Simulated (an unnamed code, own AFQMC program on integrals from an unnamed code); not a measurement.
**CH₃B (triplet): AFQMC on the coupled-cluster ladder at twist about B1–C2 = 0.0°, cc-pVDZ**

How near does AFQMC come to the top of the ladder for CH₃B (triplet)?

Program: unnamed code, Gaussian basis, and an in-house AFQMC program on its integrals; all values are calculated. Level of theory: cc-pVDZ, frozen cores. These are calculated values, not measurements.

Plan: PBE (unrestricted); r2SCAN (unrestricted); PBE0 (unrestricted); B3LYP (unrestricted); wB97M-V (unrestricted); B2PLYP (unrestricted); CCSD(T) on UHF; CCSDT(Q) on UHF; Phaseless AFQMC, CISD trial on UHF; Phaseless AFQMC, single-determinant trial on UHF; Free-projection AFQMC, CISD trial on UHF.

## Step 1: The system

The geometry derives from a PBE0/def2-TZVP stationary point (not a proven minimum). One half is turned about the bond named; the halves are rigid.

5 atoms, charge 0, spin multiplicity 3.

Atoms are counted from 1 here; the program's logs count them from 0.

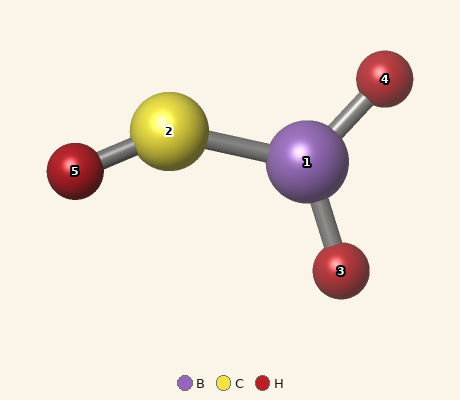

The geometry (boron purple, carbon yellow, hydrogen red); atoms are numbered from 1 in the order of the file.

## Step 2: PBE (unrestricted)

Contents of in.yaml:

```yaml
crystal:
  periodic: [false, false, false]
  atoms:
    - {symbol: B, position_ang: [0.000000, 0.050359, 0.739783]}
    - {symbol: C, position_ang: [0.000000, -0.101482, -0.748988]}
    - {symbol: H, position_ang: [0.000000, 1.148901, 1.227395]}
    - {symbol: H, position_ang: [0.000000, -0.908685, 1.455152]}
    - {symbol: H, position_ang: [0.000000, 0.428910, -1.692336]}
basis:
  gaussian: {orbitals: cc-pVDZ}
magnetization: {spin_polarized: true, initial_magnetization: 2}
hamiltonian: {xc: {name: PBE}}
output: {orbitals: {seedname: orbitals}}
```

On the command line:

```
dft run in.yaml --threads 1 --pin off --events-out ev --progress --plain --max-ram 1382MiB
```

The program printed:

```text
Functional definition: PBE
  name "PBE"
  cite "Perdew, Burke & Ernzerhof, Phys. Rev. Lett. 77, 3865 (1996) doi:10.1103/PhysRevLett.77.3865"
  parent pbe
  parameter kappa = 0.804
  parameter beta = 0.06672455060314922
  exchange = pbe_x(kappa = kappa, mu = beta*pi^2/3)
  correlation = pbe_c(beta = beta)
508 factors; their error is unknown
mean field evaluation 1: about -1752.9469 eV, gradient 1.7e1 eV
mean field evaluation 2: about -1753.0731 eV, gradient 1.8e1 eV
mean field evaluation 4: about -1755.1206 eV, gradient 1.4e0 eV
mean field evaluation 8: about -1755.1124 eV, gradient 8.3e-2 eV
mean field evaluation 16: about -1755.1124 eV, gradient 6.4e-5 eV
mean field -1755.11241618 eV, -64.4991916367 hartree, gradient 6.4e-5 eV, S^2 2.004718; 0 other end points of the search recorded, 0 dependent functions left out
reference -1755.11244337 eV, -64.4991926358 hartree; 8, 6 occupied and 35, 37 virtual orbitals, 508 factors
Total energy: -1755.11244337 eV, -64.4991926358 hartree
```

Run time: 2.5 s. Hardware: 1 thread of AMD EPYC (Zen 3), shared host.

From the report: ⟨S²⟩ of the determinant 2.005 (pure triplet: 2.00).

## Step 3: r2SCAN (unrestricted)

in.yaml, as its differences from that of step 2:

```diff
@@ -11,3 +11,2 @@
 magnetization: {spin_polarized: true, initial_magnetization: 2}
-hamiltonian: {xc: {name: PBE}}
-output: {orbitals: {seedname: orbitals}}
+hamiltonian: {xc: {name: r2SCAN}}
```

Launched as before.

The program printed:

```text
Functional definition: r2SCAN
  name "r2SCAN"
  cite "Furness, Kaplan, Ning, Perdew & Sun, J. Phys. Chem. Lett. 11, 8208 (2020) doi:10.1021/acs.jpclett.0c02405"
  cite "Furness, Kaplan, Ning, Perdew & Sun, J. Phys. Chem. Lett. 11, 9248 (2020) doi:10.1021/acs.jpclett.0c03077"
  parent r2scan
  parameter k0 = 0.174
  parameter k1 = 0.065
  parameter a1 = 4.9479
  exchange = r2scan_x(k0 = k0, k1 = k1, a1 = a1)
  correlation = r2scan_c
508 factors; their error is unknown
mean field evaluation 1: about -1755.3127 eV, gradient 1.5e1 eV
mean field evaluation 2: about -1755.9277 eV, gradient 1.3e1 eV
mean field evaluation 4: about -1756.9556 eV, gradient 1.1e0 eV
mean field evaluation 8: about -1756.9438 eV, gradient 8.9e-2 eV
mean field evaluation 16: about -1756.9438 eV, gradient 6.6e-5 eV
mean field -1756.94381966 eV, -64.5664944730 hartree, gradient 6.6e-5 eV, S^2 2.009329; 0 other end points of the search recorded, 0 dependent functions left out
reference -1756.94382837 eV, -64.5664947933 hartree; 8, 6 occupied and 35, 37 virtual orbitals, 508 factors
Total energy: -1756.94382837 eV, -64.5664947933 hartree
```

It took 3.1 s on 1 thread of AMD EPYC (Zen 3), shared host.

From the report: ⟨S²⟩ of the determinant 2.009 (pure triplet: 2.00).

## Step 4: PBE0 (unrestricted)

in.yaml, as its differences from that of step 3:

```diff
@@ -11,2 +11,3 @@
 magnetization: {spin_polarized: true, initial_magnetization: 2}
-hamiltonian: {xc: {name: r2SCAN}}
+hamiltonian: {xc: {name: PBE0}}
+output: {orbitals: {seedname: orbitals}}
```

Launched as before.

The program printed:

```text
Functional definition: PBE0
  name "PBE0"
  cite "Adamo & Barone, J. Chem. Phys. 110, 6158 (1999) doi:10.1063/1.478522"
  cite "Perdew, Burke & Ernzerhof, Phys. Rev. Lett. 77, 3865 (1996) doi:10.1103/PhysRevLett.77.3865"
  parent pbe
  parameter a = 0.25
  parameter kappa = 0.804
  parameter beta = 0.06672455060314922
  exchange = (1 - a)*pbe_x(kappa = kappa, mu = beta*pi^2/3) + a*exact_x
  correlation = pbe_c(beta = beta)
394 factors; integrals over basis functions are off by at most 7.8e-4 eV
mean field evaluation 1: about -1754.4829 eV, gradient 1.3e1 eV
mean field evaluation 2: about -1755.1381 eV, gradient 9.1e0 eV
mean field evaluation 4: about -1755.6644 eV, gradient 6.5e-1 eV
mean field evaluation 8: about -1755.6664 eV, gradient 5.4e-3 eV
mean field -1755.66636982 eV, -64.5195490574 hartree, gradient 7.7e-5 eV, S^2 2.006175; 0 other end points of the search recorded, 0 dependent functions left out
reference -1755.66639050 eV, -64.5195498173 hartree; 8, 6 occupied and 35, 37 virtual orbitals, 394 factors
Total energy: -1755.66639050 eV, -64.5195498173 hartree
```

Wall time 1.9 s (1 thread of AMD EPYC (Zen 3), shared host).

From the report: ⟨S²⟩ of the determinant 2.006 (pure triplet: 2.00).

## Step 5: B3LYP (unrestricted)

in.yaml, as its differences from that of step 4:

```diff
@@ -11,3 +11,2 @@
 magnetization: {spin_polarized: true, initial_magnetization: 2}
-hamiltonian: {xc: {name: PBE0}}
-output: {orbitals: {seedname: orbitals}}
+hamiltonian: {xc: {name: B3LYP}}
```

Same command.

The program printed:

```text
Functional definition: B3LYP
  name "B3LYP"
  cite "Stephens, Devlin, Chabalowski & Frisch, J. Phys. Chem. 98, 11623 (1994) doi:10.1021/j100096a001"
  cite "Becke, Phys. Rev. A 38, 3098 (1988) doi:10.1103/PhysRevA.38.3098"
  cite "Lee, Yang & Parr, Phys. Rev. B 37, 785 (1988) doi:10.1103/PhysRevB.37.785"
  cite "Vosko, Wilk & Nusair, Can. J. Phys. 58, 1200 (1980) doi:10.1139/p80-159"
  parameter a0 = 0.2
  parameter ax = 0.72
  parameter ac = 0.81
  exchange = (1 - a0 - ax)*slater_x + ax*b88_x + a0*exact_x
  correlation = (1 - ac)*vwn_rpa_c + ac*lyp_c
394 factors; integrals over basis functions are off by at most 7.8e-4 eV
mean field evaluation 1: about -1756.7846 eV, gradient 1.4e1 eV
mean field evaluation 2: about -1757.4126 eV, gradient 1.2e1 eV
mean field evaluation 4: about -1758.2641 eV, gradient 7.4e-1 eV
mean field evaluation 8: about -1758.2667 eV, gradient 5.0e-3 eV
mean field -1758.26666903 eV, -64.6151082908 hartree, gradient 9.5e-6 eV, S^2 2.005006; 0 other end points of the search recorded, 0 dependent functions left out
reference -1758.26685672 eV, -64.6151151882 hartree; 8, 6 occupied and 35, 37 virtual orbitals, 394 factors
Total energy: -1758.26685672 eV, -64.6151151882 hartree
```

Wall time 2.6 s (1 thread of AMD EPYC (Zen 3), shared host).

From the report: ⟨S²⟩ of the determinant 2.005 (pure triplet: 2.00).

## Step 6: wB97M-V (unrestricted)

in.yaml, as its differences from that of step 5:

```diff
@@ -11,2 +11,3 @@
 magnetization: {spin_polarized: true, initial_magnetization: 2}
-hamiltonian: {xc: {name: B3LYP}}
+hamiltonian: {xc: {name: wB97M-V}}
+output: {orbitals: {seedname: orbitals}}
```

Launched as before.

The program printed:

```text
Functional definition: wB97M-V
  name "wB97M-V"
  cite "Mardirossian & Head-Gordon, J. Chem. Phys. 144, 214110 (2016) doi:10.1063/1.4952647"
  cite "Becke, J. Chem. Phys. 107, 8554 (1997) doi:10.1063/1.475007"
  cite "Vydrov & Van Voorhis, J. Chem. Phys. 133, 244103 (2010) doi:10.1063/1.3521275"
  # Of w^i u^j: cxij and so on, Table III.
  parameter omega = 0.3/bohr
  parameter cx = 0.15
  parameter cx01 = 1.007
  parameter cx10 = 0.259
  parameter css00 = 0.443
  parameter css04 = -1.437
  parameter css10 = -4.535
  parameter css20 = -3.390
  parameter css43 = 4.278
  parameter cos00 = 1.000
  parameter cos10 = 1.358
  parameter cos20 = 2.924
  parameter cos21 = -8.812
  parameter cos60 = -1.390
  parameter cos61 = 9.142
  parameter b = 6.0
  parameter c = 0.01
  gx(w, u) = 1 - cx + cx01*u + cx10*w
  gss(w, u) = css00 + css04*u^4 + css10*w + css20*w^2 + css43*w^4*u^3
  gos(w, u) = cos00 + cos10*w + (cos20 + cos21*u)*w^2 + (cos60 + cos61*u)*w^6
  exchange = spin_sum(e_x_unif_sr(omega)*gx(b97_w, b97_u_x)) + cx*exact_x_sr(omega) + exact_x_lr(omega)
  correlation = spin_sum(e_c_pw_mod_same_spin*gss(b97_w, b97_u_same))
      + integral(e_c_pw_mod_opposite_spin*gos(b97_w_opposite, b97_u_opposite)) + vv10(b, c)
394 factors; integrals over basis functions are off by at most 7.8e-4 eV
145 factors; integrals over basis functions are off by at most 1.3e-5 eV
mean field evaluation 1: about -1756.1536 eV, gradient 9.4e0 eV
mean field evaluation 2: about -1756.6885 eV, gradient 4.2e0 eV
mean field evaluation 4: about -1756.8187 eV, gradient 4.0e-1 eV
mean field evaluation 8: about -1756.8250 eV, gradient 8.5e-3 eV
mean field evaluation 16: about -1756.8250 eV, gradient 4.1e-5 eV
mean field -1756.82503945 eV, -64.5621293810 hartree, gradient 4.1e-5 eV, S^2 2.004504; 0 other end points of the search recorded, 0 dependent functions left out
reference -1756.82507075 eV, -64.5621305311 hartree; 8, 6 occupied and 35, 37 virtual orbitals, 394 factors
Total energy: -1756.82507075 eV, -64.5621305311 hartree
```

Wall time 7 s (1 thread of AMD EPYC (Zen 3), shared host).

From the report: ⟨S²⟩ of the determinant 2.005 (pure triplet: 2.00).

## Step 7: B2PLYP (unrestricted)

in.yaml, as its differences from that of step 6:

```diff
@@ -11,3 +11,3 @@
 magnetization: {spin_polarized: true, initial_magnetization: 2}
-hamiltonian: {xc: {name: wB97M-V}}
-output: {orbitals: {seedname: orbitals}}
+hamiltonian: {xc: {name: B2PLYP}}
+correlation: {electrons: outside_noble_gas}
```

Same command.

The program printed:

```text
Functional definition: B2PLYP
  name "B2PLYP"
  cite "Grimme, J. Chem. Phys. 124, 034108 (2006) doi:10.1063/1.2148954"
  cite "Becke, Phys. Rev. A 38, 3098 (1988) doi:10.1103/PhysRevA.38.3098"
  cite "Lee, Yang & Parr, Phys. Rev. B 37, 785 (1988) doi:10.1103/PhysRevB.37.785"
  parameter a = 0.53
  parameter c = 0.27
  exchange = (1 - a)*b88_x + a*exact_x
  correlation = (1 - c)*lyp_c + c*(mp2_os + mp2_ss)
394 factors; integrals over basis functions are off by at most 7.8e-4 eV
mean field evaluation 1: about -1753.4375 eV, gradient 1.0e1 eV
mean field evaluation 2: about -1753.4365 eV, gradient 1.0e1 eV
mean field evaluation 4: about -1754.2990 eV, gradient 1.2e0 eV
mean field evaluation 8: about -1754.3210 eV, gradient 3.3e-2 eV
mean field evaluation 16: about -1754.3210 eV, gradient 8.7e-6 eV
mean field -1754.32099103 eV, -64.4701072990 hartree, gradient 8.7e-6 eV, S^2 2.007975; 0 other end points of the search recorded, 0 dependent functions left out
2 core orbitals not correlated: weight in the atoms' cores, before any rotation towards them, 1.000 or more for the frozen orbitals, at most 0.000 for the correlated occupied ones
reference -1754.32111215 eV, -64.4701117500 hartree; 6, 4 occupied and 35, 37 virtual orbitals, 394 factors
second order -5.68354611 eV of doubles, -0.00000000 eV of singles
Total energy: -1755.85566960 eV, -64.5265056962 hartree
```

Run time: 3.5 s. Hardware: 1 thread of AMD EPYC (Zen 3), shared host.

From the report: ⟨S²⟩ of the determinant 2.008 (pure triplet: 2.00).

## Step 8: CCSD(T) on UHF

in.yaml, as its differences from that of step 7:

```diff
@@ -11,3 +11,2 @@
 magnetization: {spin_polarized: true, initial_magnetization: 2}
-hamiltonian: {xc: {name: B2PLYP}}
-correlation: {electrons: outside_noble_gas}
+correlation: {method: ccsd_t, electrons: outside_noble_gas, hamiltonian_folder: ham}
```

Launched as before.

The program printed:

```text
Functional definition: HF
  name "HF"
  cite "Fock, Z. Phys. 61, 126 (1930) doi:10.1007/BF01340294"
  parent pbe
  exchange = exact_x
  correlation = 0
394 factors; integrals over basis functions are off by at most 7.8e-4 eV
mean field evaluation 1: about -1745.5371 eV, gradient 1.1e1 eV
mean field evaluation 2: about -1745.5376 eV, gradient 1.1e1 eV
mean field evaluation 4: about -1746.8568 eV, gradient 1.3e0 eV
mean field evaluation 8: about -1746.9015 eV, gradient 2.2e-2 eV
mean field evaluation 16: about -1746.8567 eV, gradient 1.3e0 eV
mean field -1746.90145554 eV, -64.1974443986 hartree, gradient 1.9e-6 eV, S^2 2.015332; 0 other end points of the search recorded, 0 dependent functions left out
2 core orbitals not correlated: weight in the atoms' cores, before any rotation towards them, 1.000 or more for the frozen orbitals, at most 0.000 for the correlated occupied ones
reference -1746.90145554 eV, -64.1974443986 hartree; 6, 4 occupied and 35, 37 virtual orbitals, 394 factors
second order -4.56022787 eV of doubles, -0.00000000 eV of singles
cycle   1  -5.26578948 eV  change   -7.1e-1 eV  update   5.8e-2
cycle   2  -5.50576442 eV  change   -2.4e-1 eV  update   2.3e-2
cycle   3  -5.52727749 eV  change   -2.2e-2 eV  update   9.8e-3
cycle   4  -5.52634757 eV  change    9.3e-4 eV  update   4.4e-3
cycle   5  -5.52683945 eV  change   -4.9e-4 eV  update   1.7e-3
cycle   6  -5.52698845 eV  change   -1.5e-4 eV  update   5.2e-4
cycle   7  -5.52695259 eV  change    3.6e-5 eV  update   1.8e-4
cycle   8  -5.52695637 eV  change   -3.8e-6 eV  update   6.3e-5
cycle   9  -5.52694917 eV  change    7.2e-6 eV  update   2.2e-5
cycle  10  -5.52695232 eV  change   -3.2e-6 eV  update   8.7e-6
perturbative correction -0.12123340 eV, -0.0044552454 hartree
Total energy: -1752.54964126 eV, -64.4050113957 hartree
```

It took 3.9 s on 1 thread of AMD EPYC (Zen 3), shared host.

From the report: ⟨S²⟩ of the determinant 2.015 (pure triplet: 2.00); correlation -5.6482 eV; T1 0.017; largest double amplitude 0.03.

This run also writes the integrals to the folder ham.

(Continued in part 2 of 2.)
